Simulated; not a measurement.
# HfNCl monolayer compressed by 3 %: projected density of states

HfNCl monolayer compressed by 3 %, with a = 3.458 Å in the plane. A PBEsol calculation by the program (a plane-wave cutoff of 420 eV and 12 × 12 × 1 k-points). The curves are smoothed (Gaussian, σ = 0.11 eV). Zero is the top of the valence band.

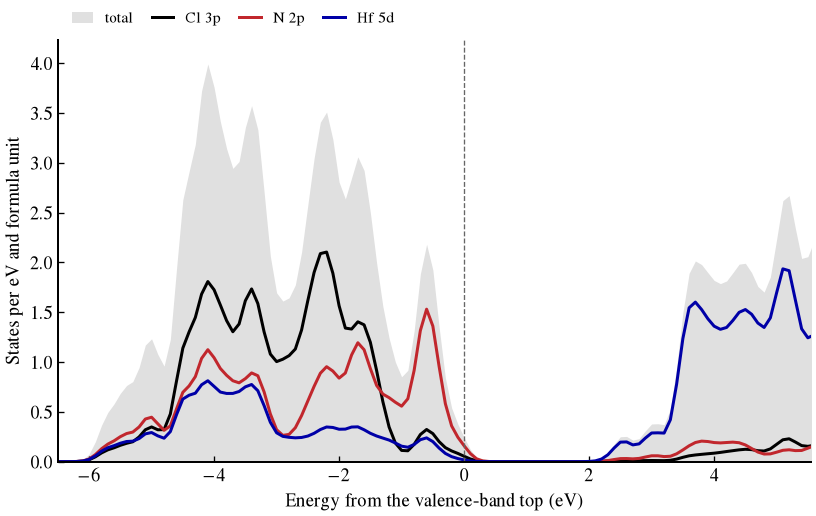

## Questions

1. Which shell makes up most of the top of the valence band?
2. What are the lowest empty states made of?
3. How wide is the gap?

## Answers

1. Mainly N 2p (70 %) with Cl 3p (15 %) and Hf 5d (11 %), counted over the uppermost 1 eV.
2. Mainly Hf 5d (80 %) with N 2p (10 %), counted over 1.5 eV from the edge.
3. About 2.4 eV.

PBEsol as a rule gives too small a gap. The run has no spin–orbit coupling, which matters for Hf.

Cost of the run (SCF, states at listed k-points and DOS, PBEsol, HfNCl, 6 atoms, k-mesh 12×12×1, cutoff 420 eV): 6.8 s of wall time on 4 threads of Intel Xeon Platinum 8375C at 2.90GHz (Ice Lake), shared host.
